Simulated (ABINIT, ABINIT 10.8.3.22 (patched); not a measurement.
## Ca2FeH6 (Fm-3m): G0W0 on several meshes in ABINIT

Wanted: mesh dependence and cost of G0W0 for Ca2FeH6 (Fm-3m).

Method: LDA and many-body steps on it, plane waves, in ABINIT 10.8.3.22 (patched build).

### Step 1. Set-up

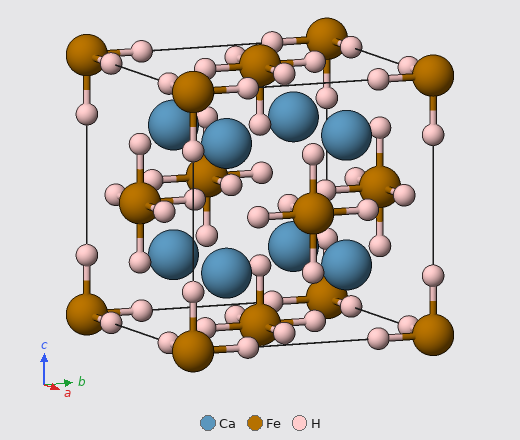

The cell as given, slightly off an axis (calcium blue, iron orange, hydrogen pink). This picture shows the conventional cell, with its axes. Some periodic images of atoms are drawn too.

The cell and positions are those that the Materials Project relaxed with its own functionals (PBE, PBE+U or r2SCAN), kept fixed.

### Step 2. Empty states on the mesh, 2×2×2 mesh, 173 bands

This step: ABINIT 10.8.3.22 (patched build); DFT, LDA, plane waves, norm-conserving pseudopotentials.

The sums over transitions need many empty states on a uniform mesh; this step solves for them.

run.abi

```
acell 3*1.0 Angstrom
rprim 
  0.000000000000 3.496077550000 3.496077550000
  3.496077550000 0.000000000000 3.496077550000
  3.496077550000 3.496077550000 0.000000000000
ntypat 3
znucl 20 26 1
natom 9
typat 1 1 2 3 3 3 3 3 3
xred 
  0.250000000000 0.250000000000 0.250000000000
  0.750000000000 0.750000000000 0.750000000000
  0.000000000000 0.000000000000 0.000000000000
  0.771967350000 0.228032650000 0.228032650000
  0.228032650000 0.771967350000 0.771967350000
  0.228032650000 0.771967350000 0.228032650000
  0.771967350000 0.228032650000 0.771967350000
  0.228032650000 0.228032650000 0.771967350000
  0.771967350000 0.771967350000 0.228032650000
pp_dirpath "pseudos"
pseudos "Ca.upf, Fe.upf, H.upf"
ecut 39
ngkpt 2 2 2
nshiftk 1
shiftk 0 0 0
kptopt 1
chksymbreak 0
iscf -2
irdden 1
istwfk *1
nband 173
nbdbuf 14
tolwfr 1e-09
nstep 60
prtvol 0
indata_prefix "in"
outdata_prefix "out"
tmpdata_prefix "tmp"
```

Command:

```
abinit run.abi > log
```

Numbers of over 12 decimals in the logs are rounded to 6 here.

Output:

```text
.Version 10.8.3.22 of ABINIT. v10.8.2 released Aug 2026.

 Symmetries : space group Fm -3 m (#225); Bravais cF (face-center cubic)
[... echo of the input left out ...]
== DATASET  1 ==================================================================
-   mpi_nproc: 1, omp_nthreads: -1 (-1 if OMP is not activated)

--- !DatasetInfo
iteration_state: {dtset: 1, }
dimensions: {natom: 9, nkpt: 3, mband: 173, nsppol: 1, nspinor: 1, nspden: 1, mpw: 6754, }
cutoff_energies: {ecut:  39.0, pawecutdg:  -1.0, }
[...]
2.60801    2.60801    2.67302    2.67302    2.67302    2.68606    2.68618    2.68618
   2.76278    2.78285    2.78285    2.78285    2.78933    2.83118    2.83118    2.83179
   2.84160    2.84160    2.84382    2.85719    2.85720
 prteigrs : prtvol=0 or 1, do not print more k-points.

== END DATASET(S) ==============================================================
================================================================================

 -outvars: echo values of variables after computation  --------
            nband         173
             nkpt           3
          spgroup         225
 [... the other variables as echoed above ...]

 Calculation completed.
```

Run time: 2.1 min. Hardware: 1 MPI rank of Arm Neoverse V1, shared host; peak memory 0.13 GiB.

This step gave:

| Item | Value |
| --- | --- |
| gap | 1.215 eV |
| k of the valence top | 0.5, 0.5, 0 |
| k of the conduction bottom | 0.5, 0.5, 0 |
| least direct gap | 1.215 eV |
| k points computed | 3 |
| lowest point of the top converged band, above the valence top | 68.3128 eV |

On this mesh the gap is 1.215 eV.

The density comes from a self-consistent run that is not shown.

### Step 3. Screening, 2×2×2 mesh, 77 bands, screening to 114.3 eV

The RPA dielectric matrix is built and inverted for each q.

This step: RPA screening on LDA, plane waves, norm-conserving pseudopotentials.

run.abi, as its differences from that of step 2:

```diff
@@ -27,10 +27,11 @@
 chksymbreak 0
-iscf -2
-irdden 1
 istwfk *1
-nband 173
-nbdbuf 14
-tolwfr 1e-09
-nstep 60
-prtvol 0
+occopt 1
+irdwfk 1
+optdriver 3
+nband 77
+ecuteps 4.2
+inclvkb 2
+awtr 1
+symchi 1
 indata_prefix "in"
```

Command:

```
abinit run.abi > log
```

Output:

```text
.Version 10.8.3.22 of ABINIT. v10.8.2 released Aug 2026.

 Symmetries : space group Fm -3 m (#225); Bravais cF (face-center cubic)
[... echo of the input left out ...]
== DATASET  1 ==================================================================
-   mpi_nproc: 1, omp_nthreads: -1 (-1 if OMP is not activated)

--- !DatasetInfo
iteration_state: {dtset: 1, }
dimensions: {natom: 9, nkpt: 3, mband: 77, nsppol: 1, nspinor: 1, nspden: 1, mpw: 6754, }
cutoff_energies: {ecut:  39.0, pawecutdg:  -1.0, }
electrons: {nelect:   4.20000000E+01, charge:   0.00000000E+00, occopt:   1.00000000E+00, tsmear:   1.00000000E-02, }

 SCREENING: Calculation of the susceptibility and dielectric matrices

 Based on a program developped by R.W. Godby, V. Olevano, G. Onida, and L. Reining.
 Incorporated in ABINIT by V. Olevano, G.-M. Rignanese, and M. Torrent.
.Using double precision arithmetic ; gwpc =  8

[... cell and pseudopotentials left out ...]
--------------------------------------------------------------------------------

 ==== K-mesh for the wavefunctions ====
 Number of points in the irreducible wedge :     3
[... list of points left out ...]
 Together with 48 symmetry operations and time-reversal symmetry
 yields     8 points in the full Brillouin Zone.

 ==== Q-mesh for the screening function ====
 Number of points in the irreducible wedge :     3
[... list of points left out ...]
 Together with 48 symmetry operations and time-reversal symmetry
 yields     8 points in the full Brillouin Zone.

 setmesh: FFT mesh size selected  =    36x   36x   36
          total number of points  =        46656

 vcoul_init : cutoff-mode = AUXILIARY_FUNCTION
 q-points for optical limit:   1
     1)      0.000010    0.000020    0.000030

- screening: taking advantage of time-reversal symmetry
- Maximum band index for partially occupied states nbvw = 21
- Remaining bands to be divided among processors   nbcw = 56
- Number of bands treated by each node ~56

 Number of electrons calculated from density =   42.0000; Expected =   42.0000
 average of density, n =  0.072825
 r_s =    1.4855
 omega_plasma =   26.0313 [eV]

 calculating chi0 at frequencies [eV] :
  1    0.000000E+00    0.000000E+00
  2    0.000000E+00    2.603127E+01

--------------------------------------------------------------------------------
  q-point number  1        q = ( 0.000000, 0.000000, 0.000000) [r.l.u.]
--------------------------------------------------------------------------------
[... chi0 elements left out ...]
 For q-point:  0.000010 0.000020 0.000030
  dielectric constant =   5.0480
  dielectric constant without local fields =   5.9171

  Average fulfillment of the sum rule on Im[epsilon] for q-point    1 :     44.52  [%]
[... wings left out ...]
  q-point number  2        q = ( 0.500000, 0.000000, 0.000000) [r.l.u.]
--------------------------------------------------------------------------------
[... chi0 elements left out ...]
  Average fulfillment of the sum rule on Im[epsilon] for q-point    2 :     51.26  [%]

 [... 1 further q-points ...]
```

Run time: 27 s. Hardware: 1 MPI rank; peak memory 0.33 GiB.

This step gave:

- ε∞ with local fields, on this mesh, along the program's q direction: 5.048
- the same without local fields: 5.917
- plasma frequency: 26.03 eV
- plane waves in the screening matrix: 259

Local fields lower ε∞ by 15 %. On a Γ-centred mesh this coarse the value itself is usually too large, while a short band sum pulls it down.

### Step 4. 2×2×2

The self-energy is evaluated for the states that the input lists, and the levels follow from it, in one-shot runs by the linearised quasiparticle equation.

This step: G0W0 on LDA, plane waves, norm-conserving pseudopotentials.

run.abi, as its differences from that of step 3:

```diff
@@ -30,8 +30,17 @@
 irdwfk 1
-optdriver 3
+optdriver 4
 nband 77
+gwcalctyp 0
+ecutsigx 39
+symsigma 1
+nkptgw 2
+kptgw 
+  0.5000000000 0.5000000000 0.0000000000
+  0.0000000000 0.0000000000 0.0000000000
+bdgw 
+  20 23
+  19 23
 ecuteps 4.2
-inclvkb 2
-awtr 1
-symchi 1
+irdscr 1
+ppmodel 1
 indata_prefix "in"
```

Command:

```
abinit run.abi > log
```

Output:

```text
.Version 10.8.3.22 of ABINIT. v10.8.2 released Aug 2026.

 Symmetries : space group Fm -3 m (#225); Bravais cF (face-center cubic)
[... echo of the input left out ...]
== DATASET  1 ==================================================================
-   mpi_nproc: 1, omp_nthreads: -1 (-1 if OMP is not activated)

--- !DatasetInfo
iteration_state: {dtset: 1, }
dimensions: {natom: 9, nkpt: 3, mband: 77, nsppol: 1, nspinor: 1, nspden: 1, mpw: 6754, }
cutoff_energies: {ecut:  39.0, pawecutdg:  -1.0, }
electrons: {nelect:   4.20000000E+01, charge:   0.00000000E+00, occopt:   1.00000000E+00, tsmear:   1.00000000E-02, }

 SIGMA: Calculation of the GW corrections

 Based on a program developped by R.W. Godby, V. Olevano, G. Onida, and L. Reining.
 Incorporated in ABINIT by V. Olevano, G.-M. Rignanese, and M. Torrent.
.Using double precision arithmetic ; gwpc =  8

[... cell and pseudopotentials left out ...]
--------------------------------------------------------------------------------

 ==== K-mesh for the wavefunctions ====
 Number of points in the irreducible wedge :     3
[... list of points left out ...]
 Together with 48 symmetry operations and time-reversal symmetry
 yields     8 points in the full Brillouin Zone.

 ==== Q-mesh for screening function ====
 Number of points in the irreducible wedge :     3
[... list of points left out ...]
 Together with 48 symmetry operations and time-reversal symmetry
 yields     8 points in the full Brillouin Zone.

 vcoul_init : cutoff-mode = AUXILIARY_FUNCTION
 q-points for optical limit:   1
     1)      0.000010    0.000020    0.000030
 setmesh: FFT mesh size selected  =    54x   54x   54
          total number of points  =       157464

 Number of electrons calculated from density =   42.0000; Expected =   42.0000
 average of density, n =  0.072825
 r_s =    1.4855
 omega_plasma =   26.0313 [eV]

 === KS Band Gaps ===
  >>>> For spin  1
   Minimum direct gap =   1.2148 [eV], located at k-point      :   0.5000  0.5000  0.0000
   Fundamental gap    =   1.2148 [eV], Top of valence bands at :   0.5000  0.5000  0.0000
                                       Bottom of conduction at :   0.5000  0.5000  0.0000
 SIGMA fundamental parameters:
 PLASMON POLE MODEL  1
 number of plane-waves for SigmaX                 6735
 number of plane-waves for SigmaC and W            259
 number of plane-waves for wavefunctions          6735
 number of bands                                    77
 number of independent spin polarizations            1
 number of spinorial components                      1
 number of k-points in IBZ                           3
 number of q-points in IBZ                           3
 number of symmetry operations                      48
 number of k-points in BZ                            8
 number of q-points in BZ                            8
 number of frequencies for dSigma/dE                 9
 frequency step for dSigma/dE [eV]                0.25
 number of omega for Sigma on real axis              0
 max omega for Sigma on real axis  [eV]           0.00
 zcut for avoiding poles [eV]                     0.10

 EPSILON^-1 parameters (SCR file):
 dimension of the eps^-1 matrix on file            259
 dimension of the eps^-1 matrix used               259
 number of plane-waves for wavefunctions          6735
 number of bands                                    77
 number of q-points in IBZ                           3
 number of frequencies                               2
 number of real frequencies                          1
 number of imag frequencies                          1

 matrix elements of self-energy operator (all in [eV])

 Perturbative Calculation

--- !SelfEnergy_ee
iteration_state: {dtset: 1, }
kpoint     : [   0.500,    0.500,    0.000, ]
spin       : 1
KS_gap     :    1.215
QP_gap     :    2.328
Delta_QP_KS:    1.113
data: !SigmaeeData |
     Band     E0 <VxcDFT>   SigX SigC(E0)      Z dSigC/dE  Sig(E)    E-E0       E
       20   4.782 -24.523 -29.139   5.674   0.720  -0.389 -23.761   0.762   5.543
       21   4.782 -24.523 -29.139   5.674   0.720  -0.389 -23.761   0.762   5.543
       22   5.997 -20.625 -14.561  -3.625   0.769  -0.301 -18.750   1.875   7.872
       23   7.631 -12.800  -6.297  -3.877   0.822  -0.217 -10.642   2.158   9.789

--- !SelfEnergy_ee
iteration_state: {dtset: 1, }
kpoint     : [   0.000,    0.000,    0.000, ]
spin       : 1
KS_gap     :    2.759
QP_gap     :    4.207
Delta_QP_KS:    1.448
data: !SigmaeeData |
     Band     E0 <VxcDFT>   SigX SigC(E0)      Z dSigC/dE  Sig(E)    E-E0       E
       19   4.716 -24.137 -28.835   5.660   0.720  -0.389 -23.445   0.693   5.409
       20   4.716 -24.137 -28.835   5.660   0.720  -0.389 -23.445   0.693   5.409
       21   4.716 -24.137 -28.835   5.660   0.720  -0.389 -23.445   0.693   5.409
       22   7.475 -19.325 -12.293  -4.263   0.773  -0.294 -17.184   2.141   9.616
       23   7.475 -19.325 -12.293  -4.263   0.773  -0.294 -17.184   2.141   9.616

== END DATASET(S) ==============================================================
================================================================================

 -outvars: echo values of variables after computation  --------
           etotal      0.0000000000E+00
            nband          77
             nkpt           3
          spgroup         225
 [... the other variables as echoed above ...]

 Calculation completed.
```

The job ended after 13 s (1 MPI rank; peak memory 0.34 GiB).

This step gave:

| Property | Result |
| --- | --- |
| G0W0 gap on the points computed | 2.329 eV |
| starting gap on the mesh | 1.215 eV |
| k of the valence top | 0.5, 0.5, 0 |
| k of the conduction bottom | 0.5, 0.5, 0 |
| Z at the valence top | 0.72 |
| Z at the conduction bottom | 0.769 |
| least direct G0W0 gap on the computed points | 2.329 eV |

The gap on the mesh goes from 1.21 eV to 2.33 eV, a correction of +1.11 eV.

### Step 5. Empty states on the mesh, 4×4×4 mesh, 83 bands

This step: DFT, LDA, plane waves, norm-conserving pseudopotentials.

run.abi, as its differences from that of step 4:

```diff
@@ -22,3 +22,3 @@
 ecut 39
-ngkpt 2 2 2
+ngkpt 4 4 4
 nshiftk 1
@@ -27,20 +27,10 @@
 chksymbreak 0
+iscf -2
+irdden 1
 istwfk *1
-occopt 1
-irdwfk 1
-optdriver 4
-nband 77
-gwcalctyp 0
-ecutsigx 39
-symsigma 1
-nkptgw 2
-kptgw 
-  0.5000000000 0.5000000000 0.0000000000
-  0.0000000000 0.0000000000 0.0000000000
-bdgw 
-  20 23
-  19 23
-ecuteps 4.2
-irdscr 1
-ppmodel 1
+nband 83
+nbdbuf 6
+tolwfr 1e-09
+nstep 60
+prtvol 0
 indata_prefix "in"
```

Command:

```
abinit run.abi > log
```

Output:

```text
.Version 10.8.3.22 of ABINIT. v10.8.2 released Aug 2026.

 Symmetries : space group Fm -3 m (#225); Bravais cF (face-center cubic)
[... echo of the input left out ...]
== DATASET  1 ==================================================================
-   mpi_nproc: 1, omp_nthreads: -1 (-1 if OMP is not activated)

--- !DatasetInfo
iteration_state: {dtset: 1, }
dimensions: {natom: 9, nkpt: 8, mband: 83, nsppol: 1, nspinor: 1, nspden: 1, mpw: 6754, }
cutoff_energies: {ecut:  39.0, pawecutdg:  -1.0, }
[...]
1.16235    1.16235    1.17989    1.17989    1.18369    1.34062    1.34062    1.34062
   1.34365    1.37128    1.37128    1.37128    1.42991    1.42991    1.42991    1.46841
   1.46846    1.49587    1.49587
 prteigrs : prtvol=0 or 1, do not print more k-points.

== END DATASET(S) ==============================================================
================================================================================

 -outvars: echo values of variables after computation  --------
            nband          83
             nkpt           8
          spgroup         225
 [... the other variables as echoed above ...]

 Calculation completed.
```

Run time: 2.1 min. Hardware: 1 MPI rank; peak memory 0.14 GiB.

This step gave:

| Quantity | Value |
| --- | --- |
| gap | 1.206 eV |
| k of the valence top | -0.25, 0.5, 0.25 |
| k of the conduction bottom | 0.5, 0.5, 0 |
| least direct gap | 1.215 eV |
| k points computed | 8 |
| lowest point of the top converged band, above the valence top | 33.94 eV |

On this mesh the gap is 1.206 eV.

### Step 6. Screening, 4×4×4 mesh, 77 bands, screening to 114.3 eV

This step: RPA screening on LDA, plane waves, norm-conserving pseudopotentials.

run.abi, as its differences from that of step 5:

```diff
@@ -27,10 +27,11 @@
 chksymbreak 0
-iscf -2
-irdden 1
 istwfk *1
-nband 83
-nbdbuf 6
-tolwfr 1e-09
-nstep 60
-prtvol 0
+occopt 1
+irdwfk 1
+optdriver 3
+nband 77
+ecuteps 4.2
+inclvkb 2
+awtr 1
+symchi 1
 indata_prefix "in"
```

Command:

```
abinit run.abi > log
```

Output:

```text
.Version 10.8.3.22 of ABINIT. v10.8.2 released Aug 2026.

 Symmetries : space group Fm -3 m (#225); Bravais cF (face-center cubic)
[... echo of the input left out ...]
== DATASET  1 ==================================================================
-   mpi_nproc: 1, omp_nthreads: -1 (-1 if OMP is not activated)

--- !DatasetInfo
iteration_state: {dtset: 1, }
dimensions: {natom: 9, nkpt: 8, mband: 77, nsppol: 1, nspinor: 1, nspden: 1, mpw: 6754, }
cutoff_energies: {ecut:  39.0, pawecutdg:  -1.0, }
electrons: {nelect:   4.20000000E+01, charge:   0.00000000E+00, occopt:   1.00000000E+00, tsmear:   1.00000000E-02, }

 SCREENING: Calculation of the susceptibility and dielectric matrices

 Based on a program developped by R.W. Godby, V. Olevano, G. Onida, and L. Reining.
 Incorporated in ABINIT by V. Olevano, G.-M. Rignanese, and M. Torrent.
.Using double precision arithmetic ; gwpc =  8

[... cell and pseudopotentials left out ...]
--------------------------------------------------------------------------------

 ==== K-mesh for the wavefunctions ====
 Number of points in the irreducible wedge :     8
[... list of points left out ...]
 Together with 48 symmetry operations and time-reversal symmetry
 yields    64 points in the full Brillouin Zone.

 ==== Q-mesh for the screening function ====
 Number of points in the irreducible wedge :     8
[... list of points left out ...]
 Together with 48 symmetry operations and time-reversal symmetry
 yields    64 points in the full Brillouin Zone.

 setmesh: FFT mesh size selected  =    36x   36x   36
          total number of points  =        46656

 vcoul_init : cutoff-mode = AUXILIARY_FUNCTION
 q-points for optical limit:   1
     1)      0.000010    0.000020    0.000030

- screening: taking advantage of time-reversal symmetry
- Maximum band index for partially occupied states nbvw = 21
- Remaining bands to be divided among processors   nbcw = 56
- Number of bands treated by each node ~56

 Number of electrons calculated from density =   42.0000; Expected =   42.0000
 average of density, n =  0.072825
 r_s =    1.4855
 omega_plasma =   26.0313 [eV]

 calculating chi0 at frequencies [eV] :
  1    0.000000E+00    0.000000E+00
  2    0.000000E+00    2.603127E+01

--------------------------------------------------------------------------------
  q-point number  1        q = ( 0.000000, 0.000000, 0.000000) [r.l.u.]
--------------------------------------------------------------------------------
[... chi0 elements left out ...]
 For q-point:  0.000010 0.000020 0.000030
  dielectric constant =   4.7757
  dielectric constant without local fields =   5.5792

  Average fulfillment of the sum rule on Im[epsilon] for q-point    1 :     44.39  [%]
[... wings left out ...]
  q-point number  2        q = ( 0.250000, 0.000000, 0.000000) [r.l.u.]
--------------------------------------------------------------------------------
[... chi0 elements left out ...]
  Average fulfillment of the sum rule on Im[epsilon] for q-point    2 :     55.98  [%]

 [... 6 further q-points ...]
```

It took 3.5 min on 1 MPI rank; peak memory 0.65 GiB.

This step gave:

| Property | Result |
| --- | --- |
| ε∞ with local fields, on this mesh, along the program's q direction | 4.776 |
| the same without local fields | 5.579 |
| plasma frequency | 26.03 eV |
| plane waves in the screening matrix | 259 |

(Continued in part 2 of 2.)

[Paths, hosts, dates, memory and timing lines, banners, echoed tables and standing remarks are left out of the program output.]

[Logs are printed without paths, hosts, clocks, repeated set-up lines and the standing remarks that a program may print on its own settings, such as how far it seeks lower states.]

[Runs of the session that timed out or met a known fault of the program may be left out.]

[Hosts, paths, dates, database ids (printed as entryN), source tags and the programs' standing remarks are cut or masked in the printed files.]

[G0W0 gaps are taken among the corrected bands and points alone; a level outside them can change the order at an edge.]

[Where the unnamed code stands beside ABINIT at settings called matched, ABINIT's density can come from a denser mesh and the files from another edition; pairs whose starting gaps differed by over 0.03 eV were left out, so agreement reads better than it is.]
